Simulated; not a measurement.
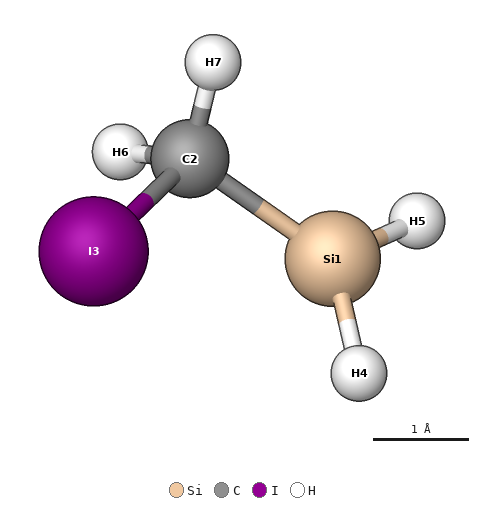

*The starting structure (ball-and-stick view, seen at a tilt; atoms are numbered from 1 in the order of the input).*

**Geometry relaxation, with input and output: CH4ISi (charge +1)**

The run: geometry relaxation of CH4ISi, charge +1, SMILES [SiH2+]CI. Method and program: RKS PBE0-D4/def2-TZVP.

Figures and captions count atoms from 1; the log counts them from 0 in places.

## Output
```
Functional definition: PBE0
  name "PBE0"
  cite "Adamo & Barone, J. Chem. Phys. 110, 6158 (1999) doi:10.1063/1.478522"
  cite "Perdew, Burke & Ernzerhof, Phys. Rev. Lett. 77, 3865 (1996) doi:10.1103/PhysRevLett.77.3865"
  parent pbe
  parameter a = 0.25
  parameter kappa = 0.804
  parameter beta = 0.06672455060314922
  exchange = (1 - a)*pbe_x(kappa = kappa, mu = beta*pi^2/3) + a*exact_x
  correlation = pbe_c(beta = beta)
1042 factors; their error is unknown
mean field evaluation 1: about -17057.7228 eV, gradient 6.6e1 eV
mean field evaluation 2: about -17037.3736 eV, gradient 1.0e2 eV
mean field evaluation 4: about -17067.6110 eV, gradient 6.0e0 eV
mean field evaluation 8: about -17067.6642 eV, gradient 5.8e-2 eV
mean field evaluation 16: about -17067.9665 eV, gradient 2.2e-4 eV
mean field -17067.96647573 eV, -627.2361988998 hartree, gradient 2.5e-5 eV, S^2 0.000000; 0 other end points of the search recorded, 0 dependent functions left out
the calculation of the forces begins
reference -17067.96650510 eV, -627.2361999793 hartree; 24, 24 occupied and 118, 118 virtual orbitals, 1042 factors
relax step   1: F+E_penalty+E_count = -17068.09098023 eV  Δ(F+E_penalty+E_count) = +0.000e0 eV  max|allowed force component| = 1.381e0 eV/Å  Δτ_max = 0.0000 Å  (29 SCF iters, accepted)
these checks for a lower state are left out or cut short: starts, cluster_reference, orbital_swaps, neighbouring_geometries, increment
1042 factors; their error is unknown
mean field -17068.04872778 eV, -627.2392216069 hartree, gradient 1.3e-5 eV, S^2 0.000000; 0 other end points of the search recorded, 0 dependent functions left out
[... from here on the field's lines of each further geometry are left out, up to the last ...]
relax step   2: F+E_penalty+E_count = -17068.17301039 eV  Δ(F+E_penalty+E_count) = -8.203e-2 eV  max|allowed force component| = 4.553e-1 eV/Å  Δτ_max = 0.0624 Å  (32 SCF iters, accepted)
relax step   3: F+E_penalty+E_count = -17068.18804197 eV  Δ(F+E_penalty+E_count) = -1.503e-2 eV  max|allowed force component| = 1.927e-1 eV/Å  Δτ_max = 0.0542 Å  (33 SCF iters, accepted)
relax step   4: F+E_penalty+E_count = -17068.19127651 eV  Δ(F+E_penalty+E_count) = -3.235e-3 eV  max|allowed force component| = 5.411e-2 eV/Å  Δτ_max = 0.0308 Å  (34 SCF iters, accepted)
relax step   5: F+E_penalty+E_count = -17068.19096317 eV  Δ(F+E_penalty+E_count) = +3.133e-4 eV  max|allowed force component| = 7.831e-2 eV/Å  Δτ_max = 0.0126 Å  (35 SCF iters, rejected (line search))
relax step   6: F+E_penalty+E_count = -17068.19168887 eV  Δ(F+E_penalty+E_count) = -4.124e-4 eV  max|allowed force component| = 1.506e-2 eV/Å  Δτ_max = 0.0061 Å  (35 SCF iters, accepted)
relax step   7: F+E_penalty+E_count = -17068.19227928 eV  Δ(F+E_penalty+E_count) = -5.904e-4 eV  max|allowed force component| = 1.046e-1 eV/Å  Δτ_max = 0.0504 Å  (34 SCF iters, accepted)
relax step   8: F+E_penalty+E_count = -17068.19809768 eV  Δ(F+E_penalty+E_count) = -5.818e-3 eV  max|allowed force component| = 1.663e-1 eV/Å  Δτ_max = 0.1500 Å  (32 SCF iters, accepted)
relax step   9: F+E_penalty+E_count = -17068.23532321 eV  Δ(F+E_penalty+E_count) = -3.723e-2 eV  max|allowed force component| = 5.702e-1 eV/Å  Δτ_max = 0.1989 Å  (37 SCF iters, accepted)
relax step  10: F+E_penalty+E_count = -17068.30231723 eV  Δ(F+E_penalty+E_count) = -6.699e-2 eV  max|allowed force component| = 8.257e-1 eV/Å  Δτ_max = 0.1969 Å  (37 SCF iters, accepted)
relax step  11: F+E_penalty+E_count = -17068.49173390 eV  Δ(F+E_penalty+E_count) = -1.894e-1 eV  max|allowed force component| = 7.781e-1 eV/Å  Δτ_max = 0.1948 Å  (38 SCF iters, accepted)
relax step  12: F+E_penalty+E_count = -17068.74040629 eV  Δ(F+E_penalty+E_count) = -2.487e-1 eV  max|allowed force component| = 7.355e-1 eV/Å  Δτ_max = 0.1949 Å  (37 SCF iters, accepted)
relax step  13: F+E_penalty+E_count = -17069.02253994 eV  Δ(F+E_penalty+E_count) = -2.821e-1 eV  max|allowed force component| = 6.770e-1 eV/Å  Δτ_max = 0.1949 Å  (37 SCF iters, accepted)
relax step  14: F+E_penalty+E_count = -17069.21726848 eV  Δ(F+E_penalty+E_count) = -1.947e-1 eV  max|allowed force component| = 6.311e-1 eV/Å  Δτ_max = 0.1936 Å  (36 SCF iters, accepted)
relax step  15: F+E_penalty+E_count = -17069.29502310 eV  Δ(F+E_penalty+E_count) = -7.775e-2 eV  max|allowed force component| = 1.335e-1 eV/Å  Δτ_max = 0.1813 Å  (31 SCF iters, accepted)
relax step  16: F+E_penalty+E_count = -17069.29469398 eV  Δ(F+E_penalty+E_count) = +3.291e-4 eV  max|allowed force component| = 1.027e-1 eV/Å  Δτ_max = 0.0188 Å  (32 SCF iters, rejected (line search))
relax step  17: F+E_penalty+E_count = -17069.29623280 eV  Δ(F+E_penalty+E_count) = -1.210e-3 eV  max|allowed force component| = 3.792e-2 eV/Å  Δτ_max = 0.0091 Å  (33 SCF iters, accepted)
relax step  18: F+E_penalty+E_count = -17069.29635934 eV  Δ(F+E_penalty+E_count) = -1.265e-4 eV  max|allowed force component| = 2.360e-2 eV/Å  Δτ_max = 0.0066 Å  (33 SCF iters, accepted)
the calculation of the forces begins
reference -17069.17604579 eV, -627.2806497798 hartree; 24, 24 occupied and 118, 118 virtual orbitals, 1042 factors
relax step  19: F+E_penalty+E_count = -17069.29641656 eV  Δ(F+E_penalty+E_count) = -5.722e-5 eV  max|allowed force component| = 2.305e-3 eV/Å  Δτ_max = 0.0022 Å  (34 SCF iters, accepted)
1042 factors; their error is unknown
mean field evaluation 160: about -17068.6621 eV, gradient 1.2e1 eV
```

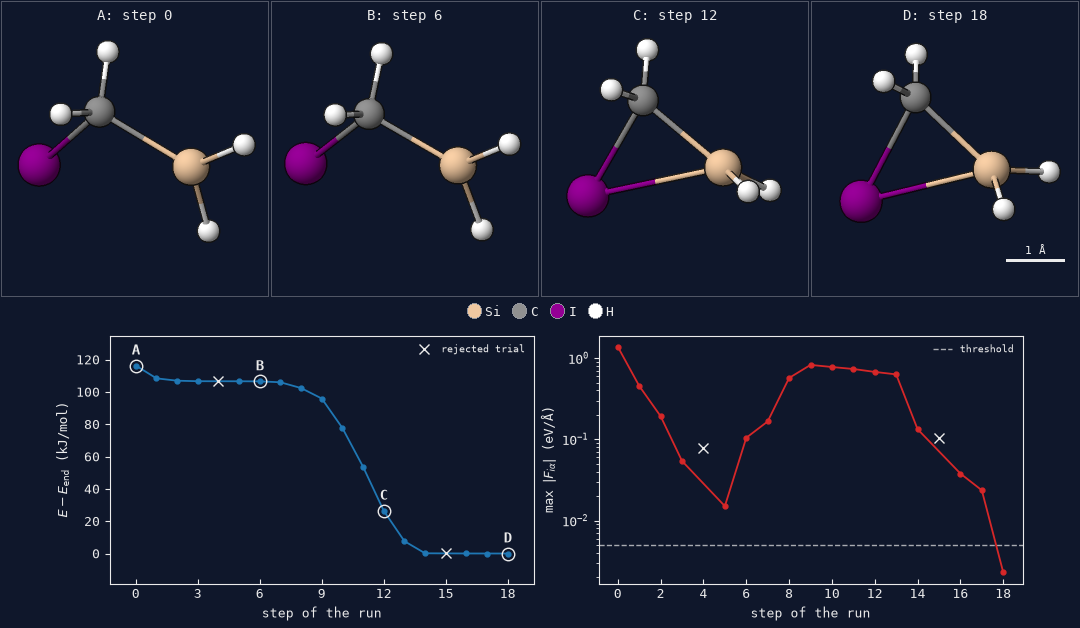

*Frames of the relaxation (ball-and-stick view, seen at a tilt) above the curves, on which the letters mark them (the first geometry is step 0 here and step 1 in the log).*

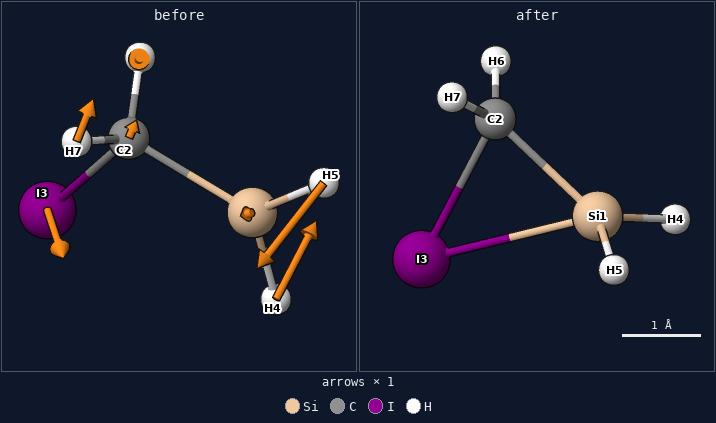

*Before (left) and after (right) the relaxation, at one scale (ball-and-stick view, seen at a tilt). The orange arrows give the displacements, at true length.*

Over 18 geometry steps the energy falls by 116.3 kJ/mol. The largest force component goes from 1.4 to 0.0023 eV/Å. The line search rejected the trial steps at points 4, 15 (counted from 0) and went back. The atom that moves furthest after the best rigid fit is H5 (1.44 Å). By element the largest moves are H 1.44 Å, I 1.09 Å, C 0.27 Å, Si 0.22 Å. Distances before and after: Si1–I3 3.285 → 2.528 Å, Si1–C2 1.884 → 1.836 Å, C2–I3 2.197 → 2.215 Å, Si1–H4 1.457 → 1.469 Å. New bonds form: Si1–I3 (3.28 → 2.53 Å). Among the angles that change: Si1–C2–I3 106.9° → 76.6°, H6–C2–H7 108.0° → 114.8°, Si1–C2–H6 114.0° → 120.4°. (Atoms are counted from 1 in the order of the input.)

```
mean field -17069.17601600 eV, -627.2806486849 hartree, gradient 1.3e-5 eV, S^2 0.000000; 1 other end points of the search recorded, 0 dependent functions left out
the calculation of the forces begins
reference -17069.17604579 eV, -627.2806497798 hartree; 24, 24 occupied and 118, 118 virtual orbitals, 1042 factors
Total energy: -17069.29644635 eV, -627.2850744187 hartree
Atom 0 at    -0.692471     0.280150    -0.594054 Å, force     0.000852    -0.001121     0.000197 eV/Å
Atom 1 at     0.597512     0.101000     0.699440 Å, force     0.001427     0.001423     0.002305 eV/Å
Atom 2 at     0.629619    -1.858248    -0.334018 Å, force    -0.000377    -0.001069    -0.000959 eV/Å
Atom 3 at    -2.095551     0.058067    -0.218401 Å, force    -0.001057    -0.000106     0.000525 eV/Å
Atom 4 at    -0.333482     0.948745    -1.852298 Å, force     0.000407     0.000692    -0.000875 eV/Å
Atom 5 at     0.318135    -0.082841     1.732963 Å, force     0.000016     0.000415    -0.001157 eV/Å
Atom 6 at     1.576228     0.553137     0.566369 Å, force    -0.001267    -0.000235    -0.000036 eV/Å
Dipole moment:    -0.301994     0.782827     0.101081 e Å
```

## Trajectory as extended XYZ (Å, eV, eV/Å), 14 of the 19 frames kept, from step=1 to step=19
```
7
Properties=species:S:1:pos:R:3:forces:R:3 step=1 energy=-17068.09098
Si   -0.7548    0.4949   -0.6294    1.3810  -0.4384   1.0486
C     0.6517   -0.0900    0.4794   -0.8741  -0.7561  -0.4729
I     0.4091   -2.2595    0.7302    0.0201   0.6991  -0.1214
H    -1.7270   -0.4665   -1.1319   -0.2359  -0.1465  -0.1337
H    -0.8632    1.9106   -0.9857   -0.1101   0.2648  -0.1265
H     0.6385    0.3442    1.4804   -0.1484   0.2044  -0.0087
H     1.6458    0.0663    0.0569   -0.0325   0.1725  -0.1852
7
Properties=species:S:1:pos:R:3:forces:R:3 step=2 energy=-17068.17301
Si   -0.7134    0.4652   -0.5971    0.4393  -0.0941   0.3436
C     0.6529   -0.1292    0.4877   -0.4553   0.3156  -0.3929
I     0.3733   -2.2204    0.6973    0.0801  -0.2412   0.1020
H    -1.7105   -0.4789   -1.1158   -0.0740  -0.0273  -0.0504
H    -0.8412    1.8882   -0.9654   -0.0142   0.0920  -0.0326
H     0.6146    0.3760    1.4593    0.0128  -0.0202   0.0124
H     1.6241    0.0991    0.0340    0.0113  -0.0248   0.0179
7
Properties=species:S:1:pos:R:3:forces:R:3 step=4 energy=-17068.19128
Si   -0.7094    0.4711   -0.5953   -0.0541  -0.0129  -0.0238
C     0.6257   -0.1402    0.4707   -0.0098  -0.0361  -0.0055
I     0.4371   -2.2462    0.7462    0.0082   0.0125   0.0029
H    -1.7278   -0.4487   -1.1326    0.0092   0.0229  -0.0008
H    -0.8200    1.9033   -0.9547    0.0253  -0.0204   0.0175
H     0.5945    0.3683    1.4423    0.0129   0.0164  -0.0003
H     1.6000    0.0924    0.0234    0.0083   0.0176   0.0101
7
Properties=species:S:1:pos:R:3:forces:R:3 step=5 energy=-17068.19096 accepted=F
Si   -0.7200    0.4679   -0.5892    0.0783   0.0020  -0.0661
C     0.6227   -0.1410    0.4691    0.0048  -0.0229   0.0462
I     0.4430   -2.2465    0.7474    0.0079   0.0006   0.0033
H    -1.7351   -0.4452   -1.1406   -0.0172   0.0022   0.0261
H    -0.8092    1.8984   -0.9546   -0.0124   0.0073   0.0204
H     0.5994    0.3692    1.4401   -0.0277   0.0031   0.0155
H     1.5991    0.0971    0.0276   -0.0338   0.0076  -0.0455
7
Properties=species:S:1:pos:R:3:forces:R:3 step=7 energy=-17068.19228
Si   -0.7148    0.4638   -0.5937   -0.0065   0.0031   0.0003
C     0.6216   -0.1487    0.4765   -0.1046   0.0363  -0.0465
I     0.4813   -2.2573    0.7384    0.0065   0.0084  -0.0159
H    -1.7716   -0.4218   -1.1175    0.0388  -0.0063   0.0435
H    -0.7778    1.8907   -0.9838    0.0298  -0.0256   0.0030
H     0.5724    0.3578    1.4499    0.0285  -0.0184  -0.0188
H     1.5889    0.1156    0.0301    0.0075   0.0025   0.0344
7
Properties=species:S:1:pos:R:3:forces:R:3 step=8 energy=-17068.19810
Si   -0.7256    0.4534   -0.5898   -0.0352   0.0696  -0.0709
C     0.6043   -0.1596    0.4880   -0.0471   0.1561  -0.0405
I     0.5791   -2.2773    0.6882   -0.0240   0.0493  -0.0591
H    -1.8682   -0.3736   -1.0428    0.1323   0.0368   0.1146
H    -0.6645    1.8574   -1.0763   -0.0048  -0.1663  -0.0063
H     0.5129    0.3245    1.4726    0.0503  -0.0998  -0.0366
H     1.5619    0.1752    0.0602   -0.0714  -0.0457   0.0988
7
Properties=species:S:1:pos:R:3:forces:R:3 step=9 energy=-17068.23532
Si   -0.7228    0.4525   -0.5813   -0.2162   0.1864  -0.3438
C     0.6006   -0.1380    0.5150    0.1447   0.3316   0.1216
I     0.6091   -2.2724    0.5441   -0.0493   0.1531  -0.1233
H    -1.9384   -0.3617   -0.8952    0.3293   0.2373   0.1672
H    -0.5731    1.8025   -1.2442   -0.0609  -0.5702   0.1359
H     0.4616    0.2719    1.5299    0.0826  -0.2138  -0.1271
H     1.5631    0.2451    0.1317   -0.2302  -0.1243   0.1694
7
Properties=species:S:1:pos:R:3:forces:R:3 step=11 energy=-17068.49173
Si   -0.7073    0.4252   -0.5787   -0.0432   0.0159  -0.4063
C     0.6193   -0.0679    0.5841   -0.1110   0.6921   0.6212
I     0.5978   -2.1813    0.2294   -0.1122   0.2718  -0.3344
H    -2.0220   -0.2858   -0.6362    0.3593   0.2712   0.1874
H    -0.4834    1.5917   -1.5321   -0.0179  -0.7781   0.2967
H     0.4043    0.1650    1.6474    0.1911  -0.3245  -0.5072
H     1.5914    0.3531    0.2861   -0.2661  -0.1484   0.1427
7
Properties=species:S:1:pos:R:3:forces:R:3 step=12 energy=-17068.74041
Si   -0.6979    0.3932   -0.5786    0.0395  -0.2141  -0.3996
C     0.6207   -0.0167    0.6268   -0.1592   0.5991   0.7201
I     0.5641   -2.0946    0.0581   -0.1488   0.4098  -0.3882
H    -2.0414   -0.2506   -0.5267    0.2904   0.3158   0.1925
H    -0.4411    1.4529   -1.6330    0.0013  -0.7355   0.3019
H     0.3953    0.1239    1.7018    0.1933  -0.3038  -0.5548
H     1.6002    0.3918    0.3516   -0.2164  -0.0712   0.1281
7
Properties=species:S:1:pos:R:3:forces:R:3 step=13 energy=-17069.02254
Si   -0.6850    0.3394   -0.5873   -0.0757  -0.1850  -0.3773
C     0.6183    0.0331    0.6679   -0.1515   0.4786   0.6767
I     0.5430   -1.9915   -0.1060   -0.0826   0.2871  -0.3441
H    -2.0682   -0.1890   -0.4190    0.3129   0.3449   0.1458
H    -0.3945    1.2996   -1.7184   -0.0020  -0.6770   0.3408
H     0.3832    0.0725    1.7469    0.1705  -0.2260  -0.5783
H     1.6031    0.4360    0.4159   -0.1716  -0.0225   0.1363
7
Properties=species:S:1:pos:R:3:forces:R:3 step=15 energy=-17069.29502
Si   -0.6873    0.2791   -0.5912   -0.1335   0.0404  -0.1025
C     0.5978    0.0991    0.7028    0.0604   0.0180   0.0318
I     0.6301   -1.8601   -0.3289   -0.0020  -0.0235  -0.0077
H    -2.0954    0.0537   -0.2251    0.0548   0.0034   0.0050
H    -0.3373    0.9591   -1.8500    0.0136  -0.0398   0.0569
H     0.3148   -0.0799    1.7384    0.0631   0.0196  -0.0649
H     1.5773    0.5490    0.5540   -0.0566  -0.0180   0.0814
7
Properties=species:S:1:pos:R:3:forces:R:3 step=16 energy=-17069.29469 accepted=F
Si   -0.6985    0.2789   -0.5993    0.0673   0.0051   0.0524
C     0.5926    0.1039    0.6957    0.0833   0.0077   0.1027
I     0.6261   -1.8568   -0.3343   -0.0073  -0.0144  -0.0081
H    -2.0983    0.0476   -0.2099    0.0238   0.0283  -0.0526
H    -0.3190    0.9550   -1.8497   -0.0657  -0.0236   0.0137
H     0.3197   -0.0780    1.7341   -0.0037   0.0074  -0.0961
H     1.5774    0.5494    0.5633   -0.0977  -0.0105  -0.0122
7
Properties=species:S:1:pos:R:3:forces:R:3 step=18 energy=-17069.29636
Si   -0.6930    0.2797   -0.5944    0.0046   0.0029   0.0010
C     0.5969    0.1031    0.6997    0.0112  -0.0236   0.0004
I     0.6304   -1.8578   -0.3336   -0.0065   0.0016  -0.0030
H    -2.0965    0.0584   -0.2192    0.0033  -0.0014   0.0018
H    -0.3341    0.9488   -1.8525    0.0007  -0.0010   0.0006
H     0.3190   -0.0836    1.7331   -0.0057   0.0084   0.0011
H     1.5774    0.5514    0.5669   -0.0075   0.0131  -0.0018
7
Properties=species:S:1:pos:R:3:forces:R:3 step=19 energy=-17069.29642
Si   -0.6925    0.2802   -0.5941    0.0009  -0.0011   0.0002
C     0.5975    0.1010    0.6994    0.0014   0.0014   0.0023
I     0.6296   -1.8582   -0.3340   -0.0004  -0.0011  -0.0010
H    -2.0956    0.0581   -0.2184   -0.0011  -0.0001   0.0005
H    -0.3335    0.9487   -1.8523    0.0004   0.0007  -0.0009
H     0.3181   -0.0828    1.7330    0.0000   0.0004  -0.0012
H     1.5762    0.5531    0.5664   -0.0013  -0.0002   0.0000
```

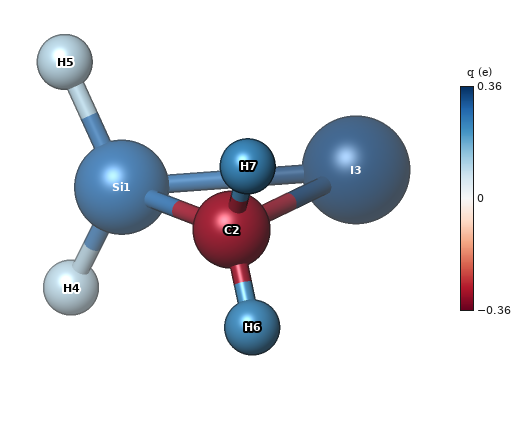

*Mulliken charges, as the colour of each atom (ball-and-stick view, seen at a tilt; atoms are numbered from 1 in the order of the input).*

By element: Si +0.28, C −0.30, I +0.34 and H +0.11 to +0.23 e.

This output came from the following input.

## The input
```yaml
crystal:
  periodic: [false, false, false]
  atoms:
    - {symbol: Si, position_ang: [-0.754790, 0.494870, -0.629370]}
    - {symbol: C, position_ang: [0.651660, -0.089980, 0.479440]}
    - {symbol: I, position_ang: [0.409060, -2.259500, 0.730230]}
    - {symbol: H, position_ang: [-1.727010, -0.466530, -1.131860]}
    - {symbol: H, position_ang: [-0.863250, 1.910600, -0.985740]}
    - {symbol: H, position_ang: [0.638540, 0.344240, 1.480430]}
    - {symbol: H, position_ang: [1.645780, 0.066310, 0.056870]}
basis:
  gaussian: {orbitals: def2-TZVP}
total_charge: 1
hamiltonian: {xc: pbe0, dispersion: d4}
relax: {f_tol: 0.005, max_steps: 200}
```

Run as:
```bash
dft run in.yaml --threads 2 --pin off --events-out ev --progress --plain --max-ram 4352MiB
```

## Key numbers

```json
{"quantity": "outcome", "value": "converged"}
{"quantity": "total energy", "value": "−17069.2964 eV"}
{"quantity": "mean-field energy", "value": "−17069.1760 eV"}
{"quantity": "dispersion energy", "value": "−0.1204 eV"}
{"quantity": "SCF solution under orbital rotations", "value": "stable"}
{"quantity": "largest force (length of the vector) at the end", "value": "0.003 eV/Å"}
{"quantity": "hardware", "value": "2 threads of Arm Neoverse V2, 23 GiB of memory available, shared host"}
{"quantity": "wall time", "value": "61 s (CPU time 1.9 min)"}
{"quantity": "peak memory", "value": "0.3 GiB"}
```
